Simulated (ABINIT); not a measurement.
# Geometry relaxation, with input and output: SiO₂ (part 1 of 4)

The run: geometry relaxation of SiO₂ (9 atoms in the cell). Method and program: Kohn-Sham DFT of a periodic cell, PBEsol, JTH PAW PBE v2.0, no spin polarisation (ABINIT 10.8.3).

The structure derives from a Materials Project entry.

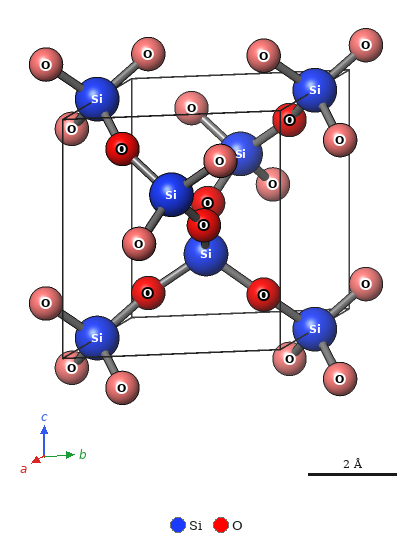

**Figure 1.** The structure as given in the input (ball-and-stick view of the cell of the calculation, seen slightly off an axis; neighbours outside the cell are drawn fainter).

Input file:
```
# Pseudopotentials
pp_dirpath "./"
pseudos "Si.GGA_PBE-JTH.xml, O.GGA_PBE-JTH.xml"

# Structure
acell 9.5640716464 9.5640716462 10.470030258
rprim
     1.0000000000     0.0000000000     0.0000000000
    -0.5000000000     0.8660254038     0.0000000000
     0.0000000000     0.0000000000     1.0000000000
ntypat 2
znucl 14 8
natom 9
typat 1 1 1 2 2 2 2 2 2
xcart
     2.5305443794     0.0000000000     0.0000000000
     1.2652721897     2.1915157179     1.8468338031
    -1.2652721897     2.1915157179     3.6936676069
     1.5838294020     0.9144243316     0.9234169019
     3.4772593568     0.9144243316     4.6170845081
     0.0000000000     1.8288486631     2.7702507050
     0.9467149774     3.4686071042     0.9234169019
    -0.9467149774     3.4686071042     4.6170845081
     2.5305443794     2.5541827727     2.7702507050 Angstrom
chkprim 0
chksymtnons 0
tolsym 1.0e-6

# Plane-wave basis
ecut 23.0
pawecutdg 45.0
pawxcdev 0
pawovlp -1

# k points
kptopt 1
ngkpt 5 5 4
nshiftk 1
shiftk 0.0 0.0 0.0

# Exchange and correlation
ixc -116133

# Bands and occupations
nband 30
occopt 3
tsmear 0.00183747

# SCF cycle
nstep 100
tolvrs 1.0e-9

# Output
iomode 3
prtwf 0
prtden 0
prteig 0
prtebands 0

# Relaxation
ionmov 22
ntime 60
tolmxf 5.0e-5
optcell 2
dilatmx 1.08
ecutsm 0.5
```

Launched with:
```bash
mpirun --bind-to none -np 4 abinit run.abi > log 2>&1
```

Output:
```
.Version 10.8.3 of ABINIT
 Symmetries : space group P6_2 2 2 (#180); Bravais hP (primitive hexag.)
================================================================================
 Values of the parameters that define the memory need of the present run
     intxc =       0    ionmov =      22      iscf =      17    lmnmax =       8
     lnmax =       4     mgfft =      50  mpssoang =       2    mqgrid =    3415
     natom =       9  nloc_mem =       2    nspden =       1   nspinor =       1
    nsppol =       1      nsym =      12    n1xccc =       1    ntypat =       2
    occopt =       3   xclevel =       2
       mpw =        5528          nfft =      115200          nkpt =          15
Pmy_natom=         3
 PAW method is used; the additional fine FFT grid is defined by:
   mgfftf=        72    nfftf =    294912
================================================================================
================================================================================

--------------------------------------------------------------------------------
------------- Echo of variables that govern the present computation ------------
--------------------------------------------------------------------------------
 -outvars: echo values of preprocessed input variables --------
            acell      9.5640716464E+00  9.5640716462E+00  1.0470030258E+01 Bohr
              amu      2.80855000E+01  1.59994000E+01
          chkprim           0
      chksymtnons           0
          dilatmx      1.08000000E+00
             ecut      2.30000000E+01 Hartree
           ecutsm      5.00000000E-01 Hartree
           ionmov          22
              ixc     -116133
         kptrlatt        5    0    0      0    5    0      0    0    4
          kptrlen      4.18801210E+01
            natom           9
            nband          30
            ngfft          48      48      50
          ngfftdg          64      64      72
             nkpt          15
            nstep         100
             nsym          12
            ntime          60
           ntypat           2
           occopt           3
          optcell           2
        pawecutdg      4.50000000E+01 Hartree
          pawovlp     -1.0000000000E+00
         pawxcdev           0
           prtden           0
        prtebands           0
           prteig           0
            prtwf           0
            rprim      1.0000000000E+00  0.0000000000E+00  0.0000000000E+00
                      -5.0000000000E-01  8.6602540380E-01  0.0000000000E+00
                       0.0000000000E+00  0.0000000000E+00  1.0000000000E+00
          spgroup         180
           tolsym      1.00000000E-06
           tolvrs      1.00000000E-09
           tsmear      1.83747000E-03 Hartree
            typat      1  1  1  2  2  2  2  2  2
           useylm           1
           xangst      2.5305443782E+00  9.7613275888E-10  1.2534274153E-09
                       1.2652721894E+00  2.1915157174E+00  1.8468338033E+00
                      -1.2652721882E+00  2.1915157174E+00  3.6936676054E+00
                       1.5838294008E+00  9.1442433156E-01  9.2341690229E-01
                       3.4772593556E+00  9.1442433156E-01  4.6170845065E+00
                       5.9028814867E-10  1.8288486621E+00  2.7702507044E+00
                       9.4671497800E-01  3.4686071033E+00  9.2341690229E-01
                      -9.4671497678E-01  3.4686071033E+00  4.6170845065E+00
                       2.5305443782E+00  2.5541827727E+00  2.7702507044E+00
            xcart      4.7820358243E+00  1.8446235768E-09  2.3686345337E-09
                       2.3910179127E+00  4.1413645065E+00  3.4900100884E+00
                      -2.3910179105E+00  4.1413645065E+00  6.9800201744E+00
                       2.9930037977E+00  1.7280115495E+00  1.7450050454E+00
                       6.5710678509E+00  1.7280115495E+00  8.7250252174E+00
                       1.1154829363E-09  3.4560230972E+00  5.2350151314E+00
                       1.7890320277E+00  6.5547174635E+00  1.7450050454E+00
                      -1.7890320254E+00  6.5547174635E+00  8.7250252174E+00
                       4.7820358243E+00  4.8267059159E+00  5.2350151314E+00
             xred      5.0000000022E-01  2.2270722303E-10  2.2622996069E-10
                       5.0000000022E-01  5.0000000022E-01  3.3333333356E-01
                       2.2362356638E-10  5.0000000022E-01  6.6666666689E-01
                       4.1725657006E-01  2.0862828514E-01  1.6666666689E-01
                       7.9137171531E-01  2.0862828514E-01  8.3333333356E-01
                       2.0862828514E-01  4.1725657006E-01  5.0000000023E-01
                       5.8274343039E-01  7.9137171530E-01  1.6666666689E-01
                       2.0862828514E-01  7.9137171530E-01  8.3333333356E-01
                       7.9137171531E-01  5.8274343039E-01  5.0000000023E-01
            znucl       14.00000    8.00000

================================================================================

 chkinp: Checking input parameters for consistency.

================================================================================
== DATASET  1 ==================================================================

--- !DatasetInfo
iteration_state: {dtset: 1, }
dimensions: {natom: 9, nkpt: 15, mband: 30, nsppol: 1, nspinor: 1, nspden: 1, mpw: 5528, }
cutoff_energies: {ecut:  23.0, pawecutdg:  45.0, }
electrons: {nelect:   4.80000000E+01, charge:   0.00000000E+00, occopt:   3.00000000E+00, tsmear:   1.83747000E-03, }
meta: {optdriver: 0, ionmov: 22, optcell: 2, iscf: 17, paral_kgb: 0, }
...

 Real(R)+Recip(G) space primitive vectors, cartesian coordinates (Bohr,Bohr^-1):
 R(1)=  9.5640716  0.0000000  0.0000000  G(1)=  0.1045580  0.0603666  0.0000000
 R(2)= -4.7820358  8.2827290  0.0000000  G(2)=  0.0000000  0.1207332  0.0000000
 R(3)=  0.0000000  0.0000000 10.4700303  G(3)=  0.0000000  0.0000000  0.0955107
 Unit cell volume ucvol=  8.2940034E+02 bohr^3
 Angles (23,13,12)=  9.00000000E+01  9.00000000E+01  1.20000000E+02 degrees

 Coarse grid specifications (used for wave-functions):

 getcut: wavevector=  0.0000  0.0000  0.0000  ngfft=  48  48  50
         ecut(hartree)=     26.827   => boxcut(ratio)=   2.04819

 Fine grid specifications (used for densities):

 getcut: wavevector=  0.0000  0.0000  0.0000  ngfft=  64  64  72
         ecut(hartree)=     52.488   => boxcut(ratio)=   2.05183

--- Pseudopotential description ------------------------------------------------
- pspini: atom type   1  psp file is ./Si.GGA_PBE-JTH.xml
 Pseudopotential format is: paw10
 basis_size (lnmax)=  4 (lmn_size=  8), orbitals=   0   0   1   1
 Spheres core radius: rc_sph= 1.90944987
 Shapefunction is BESSEL type: shapef(r,l)=aa(1,l)*jl(q(1,l)*r)+aa(2,l)*jl(q(2,l)*r)
 Radius for shape functions =  1.60149249
 Compensation charge density is not taken into account in XC energy/potential

- pspini: atom type   2  psp file is ./O.GGA_PBE-JTH.xml
 Pseudopotential format is: paw10
 basis_size (lnmax)=  4 (lmn_size=  8), orbitals=   0   0   1   1
 Spheres core radius: rc_sph= 1.41465230
 Shapefunction is SIN type: shapef(r)=[sin(pi*r/rshp)/(pi*r/rshp)]**2
 Radius for shape functions =  1.20231231
 Compensation charge density is not taken into account in XC energy/potential

   2.00391564E+03                                ecore*ucvol(ha*bohr**3)
--------------------------------------------------------------------------------

================================================================================

=== [ionmov=22] Limited-memory Broyden-Fletcher-Goldfarb-Shanno method
================================================================================

--- Iteration: ( 1/60) Internal Cycle: (1/1)
--------------------------------------------------------------------------------

---SELF-CONSISTENT-FIELD CONVERGENCE--------------------------------------------

--- !BeginCycle
iteration_state: {dtset: 1, itime: 1, icycle: 1, }
solver: {iscf: 17, nstep: 100, nline: 4, wfoptalg: 10, }
tolerances: {tolvrs: 1.00E-09, }
...

     iter   Etot(hartree)      deltaE(h)  residm     nres2
 ETOT  1  -109.24529496823    -1.092E+02 6.719E-02 1.558E+02
 ETOT  2  -109.03792916506     2.074E-01 7.776E-03 5.085E+01
 ETOT  3  -108.99670338286     4.123E-02 1.299E-02 3.420E+00
 ETOT  4  -108.99691200336    -2.086E-04 1.017E-03 6.867E-02
 ETOT  5  -108.99765646842    -7.445E-04 8.900E-04 1.281E-02
 ETOT  6  -108.99789012879    -2.337E-04 6.437E-04 1.870E-03
 ETOT  7  -108.99795388938    -6.376E-05 2.581E-04 1.781E-04
 ETOT  8  -108.99796342856    -9.539E-06 1.098E-04 4.889E-05
 ETOT  9  -108.99796549681    -2.068E-06 5.494E-05 1.433E-06
 ETOT 10  -108.99796627867    -7.819E-07 5.195E-05 8.262E-07
 ETOT 11  -108.99796657868    -3.000E-07 2.513E-05 8.899E-07
 ETOT 12  -108.99796669343    -1.148E-07 2.513E-05 1.156E-07
 ETOT 13  -108.99796674135    -4.792E-08 1.104E-05 4.558E-09
 ETOT 14  -108.99796676111    -1.976E-08 1.331E-05 9.606E-09
 ETOT 15  -108.99796676926    -8.143E-09 4.754E-06 7.134E-10

 At SCF step   15       nres2   =  7.13E-10 < tolvrs=  1.00E-09 =>converged.

 Cartesian components of stress tensor (hartree/bohr^3)
  sigma(1 1)= -3.23806559E-05  sigma(3 2)=  0.00000000E+00
  sigma(2 2)= -3.23806559E-05  sigma(3 1)=  0.00000000E+00
  sigma(3 3)= -3.19794240E-05  sigma(2 1)= -3.47792060E-14

--- !ResultsGS
iteration_state: {dtset: 1, itime: 1, icycle: 1, }
comment   : Summary of ground state results
lattice_vectors:
- [  9.5640716,   0.0000000,   0.0000000, ]
- [ -4.7820358,   8.2827290,   0.0000000, ]
- [  0.0000000,   0.0000000,  10.4700303, ]
lattice_lengths: [   9.56407,    9.56407,   10.47003, ]
lattice_angles: [ 90.000,  90.000, 120.000, ] # degrees, (23, 13, 12)
lattice_volume:   8.2940034E+02
convergence: {deltae: -8.143E-09, res2:  7.134E-10, residm:  4.754E-06, diffor: null, }
etotal    :  -1.08997967E+02
entropy   :   0.00000000E+00
fermie    :   1.51748322E-01
cartesian_stress_tensor: # hartree/bohr^3
- [ -3.23806559E-05,  -3.47792060E-14,   0.00000000E+00, ]
- [ -3.47792060E-14,  -3.23806559E-05,   0.00000000E+00, ]
- [  0.00000000E+00,   0.00000000E+00,  -3.19794240E-05, ]
pressure_GPa:   9.4874E-01
xred      :
- [  5.0000E-01,   2.2271E-10,   2.2623E-10, Si]
- [  5.0000E-01,   5.0000E-01,   3.3333E-01, Si]
- [  2.2362E-10,   5.0000E-01,   6.6667E-01, Si]
- [  4.1726E-01,   2.0863E-01,   1.6667E-01,  O]
- [  7.9137E-01,   2.0863E-01,   8.3333E-01,  O]
- [  2.0863E-01,   4.1726E-01,   5.0000E-01,  O]
- [  5.8274E-01,   7.9137E-01,   1.6667E-01,  O]
- [  2.0863E-01,   7.9137E-01,   8.3333E-01,  O]
- [  7.9137E-01,   5.8274E-01,   5.0000E-01,  O]
cartesian_forces: # hartree/bohr
- [ -0.00000000E+00,  -0.00000000E+00,  -4.51487547E-28, ]
- [  5.27882891E-30,  -3.04773329E-30,  -4.51487547E-28, ]
- [ -0.00000000E+00,  -0.00000000E+00,   3.71477096E-28, ]
- [ -1.04796507E-03,  -6.05042913E-04,   2.04312403E-28, ]
- [  1.04796507E-03,  -6.05042913E-04,  -4.00052257E-29, ]
- [ -0.00000000E+00,  -1.21008583E-03,  -4.00052257E-29, ]
- [  1.04796507E-03,   6.05042913E-04,   4.87206499E-28, ]
- [ -1.04796507E-03,   6.05042913E-04,  -4.00052257E-29, ]
- [ -0.00000000E+00,   1.21008583E-03,  -4.00052257E-29, ]
force_length_stats: {min:   3.71477096E-28, max:   1.21008583E-03, mean:   8.06723883E-04, }
...

 Integrated electronic density in atomic spheres:
 ------------------------------------------------
 Atom  Sphere_radius  Integrated_density
    1        1.90945          2.00663794
    2        1.90945          2.00663794
    3        1.90945          2.00663794
    4        1.41465          4.72362034
    5        1.41465          4.72362034
    6        1.41465          4.72362034
    7        1.41465          4.72362035
    8        1.41465          4.72362034
    9        1.41465          4.72362035

---OUTPUT-----------------------------------------------------------------------

 Cartesian coordinates (xcart) [bohr]
  4.78203582427376E+00  1.84462357681687E-09  2.36863453369775E-09
  2.39101791272376E+00  4.14136450653087E+00  3.49001008836863E+00
 -2.39101791047624E+00  4.14136450653087E+00  6.98002017436864E+00
  2.99300379773459E+00  1.72801154951520E+00  1.74500504536863E+00
  6.57106785085465E+00  1.72801154951520E+00  8.72502521736863E+00
  1.11548293634814E-09  3.45602309718577E+00  5.23501513136863E+00
  1.78903202771293E+00  6.55471746354654E+00  1.74500504536863E+00
 -1.78903202540713E+00  6.55471746354654E+00  8.72502521736863E+00
  4.78203582433203E+00  4.82670591587596E+00  5.23501513136863E+00
 Reduced coordinates (xred)
  5.00000000223624E-01  2.22707223033562E-10  2.26229960690697E-10
  5.00000000223624E-01  5.00000000222707E-01  3.33333333559563E-01
  2.23623566379143E-10  5.00000000222707E-01  6.66666666892897E-01
  4.17256570060741E-01  2.08628285141266E-01  1.66666666892897E-01
  7.91371715305065E-01  2.08628285141266E-01  8.33333333559563E-01
  2.08628285142182E-01  4.17256570059824E-01  5.00000000226230E-01
  5.82743430386506E-01  7.91371715304149E-01  1.66666666892897E-01
  2.08628285142182E-01  7.91371715304149E-01  8.33333333559563E-01
  7.91371715305065E-01  5.82743430385590E-01  5.00000000226230E-01
 Cartesian forces (fcart) [Ha/bohr]; max,rms= 1.21009E-03 5.70440E-04 (free atoms)
 -0.00000000000000E+00 -0.00000000000000E+00 -4.51487547233869E-28
  5.27882891311762E-30 -3.04773329406714E-30 -4.51487547233869E-28
 -0.00000000000000E+00 -0.00000000000000E+00  3.71477095825335E-28
 -1.04796506532748E-03 -6.05042912557270E-04  2.04312402703934E-28
  1.04796506532748E-03 -6.05042912582575E-04 -4.00052257042669E-29
 -0.00000000000000E+00 -1.21008582513985E-03 -4.00052257042669E-29
  1.04796506532748E-03  6.05042912557270E-04  4.87206498755536E-28
 -1.04796506532748E-03  6.05042912582575E-04 -4.00052257042669E-29
 -0.00000000000000E+00  1.21008582513985E-03 -4.00052257042669E-29
 Gradient of E wrt nuclear positions in reduced coordinates (gred)
  0.00000000000000E+00 -0.00000000000000E+00  4.72708828064881E-27
 -5.04870979341448E-29  5.04870979341447E-29  4.72708828064881E-27
 -0.00000000000000E+00 -0.00000000000000E+00 -3.88937643344522E-27
  1.00228129677162E-02 -6.21905136844638E-19 -2.13915703839487E-27
 -1.00228129677162E-02  1.00228129677162E-02  4.18855923601794E-28
  0.00000000000000E+00  1.00228129677162E-02  4.18855923601794E-28
 -1.00228129677162E-02  6.21905136844638E-19 -5.10106678386470E-27
  1.00228129677162E-02 -1.00228129677162E-02  4.18855923601794E-28
 -0.00000000000000E+00 -1.00228129677162E-02  4.18855923601794E-28
 Scale of Primitive Cell (acell) [bohr]
  9.56407164640000E+00  9.56407164620000E+00  1.04700302580000E+01
 Real space primitive translations (rprimd) [bohr]
  9.56407164640000E+00  0.00000000000000E+00  0.00000000000000E+00
 -4.78203582310000E+00  8.28272900937249E+00  0.00000000000000E+00
  0.00000000000000E+00  0.00000000000000E+00  1.04700302580000E+01
 Unitary Cell Volume (ucvol) [Bohr^3]=  8.29400342096315E+02
 Angles (23,13,12)= [degrees]
  9.00000000000000E+01  9.00000000000000E+01  1.19999999999554E+02
 Lengths [Bohr]
  9.56407164640000E+00  9.56407164632889E+00  1.04700302580000E+01
 Stress tensor in cartesian coordinates (strten) [Ha/bohr^3]
 -3.23806559078574E-05 -3.47792059697268E-14  0.00000000000000E+00
 -3.47792059697268E-14 -3.23806558909026E-05  0.00000000000000E+00
  0.00000000000000E+00  0.00000000000000E+00 -3.19794240089682E-05
 Total energy (etotal) [Ha]= -1.08997966769256E+02

--- Iteration: ( 2/60) Internal Cycle: (1/1)
--------------------------------------------------------------------------------

---SELF-CONSISTENT-FIELD CONVERGENCE--------------------------------------------

--- !BeginCycle
iteration_state: {dtset: 1, itime: 2, icycle: 1, }
solver: {iscf: 17, nstep: 100, nline: 4, wfoptalg: 10, }
tolerances: {tolvrs: 1.00E-09, }
...

     iter   Etot(hartree)      deltaE(h)  residm     nres2
 ETOT  1  -108.99843025096    -1.090E+02 4.528E-06 1.424E-01
 ETOT  2  -108.99808340841     3.468E-04 5.250E-06 6.725E-02
 ETOT  3  -108.99801883272     6.458E-05 1.811E-06 3.588E-03
 ETOT  4  -108.99802443788    -5.605E-06 2.294E-06 3.255E-04
 ETOT  5  -108.99802801715    -3.579E-06 8.775E-07 9.824E-05
 ETOT  6  -108.99802955646    -1.539E-06 1.382E-06 5.927E-06
 ETOT  7  -108.99802957608    -1.962E-08 5.718E-07 1.621E-06
 ETOT  8  -108.99802959471    -1.862E-08 8.313E-07 7.255E-08
 ETOT  9  -108.99802959644    -1.732E-09 3.534E-07 1.938E-08
 ETOT 10  -108.99802959682    -3.773E-10 5.141E-07 3.014E-09
 ETOT 11  -108.99802959686    -4.619E-11 2.203E-07 8.560E-10

 At SCF step   11       nres2   =  8.56E-10 < tolvrs=  1.00E-09 =>converged.

 Cartesian components of stress tensor (hartree/bohr^3)
  sigma(1 1)= -1.24624195E-05  sigma(3 2)=  0.00000000E+00
  sigma(2 2)= -1.24624195E-05  sigma(3 1)=  0.00000000E+00
  sigma(3 3)= -1.23272787E-05  sigma(2 1)= -3.48168108E-14
```

Cost: the PBEsol cell relaxation behind this (9 atoms in its input) took 3 min on 4 MPI ranks of Arm Neoverse V2. The host was shared, so the time is rough.
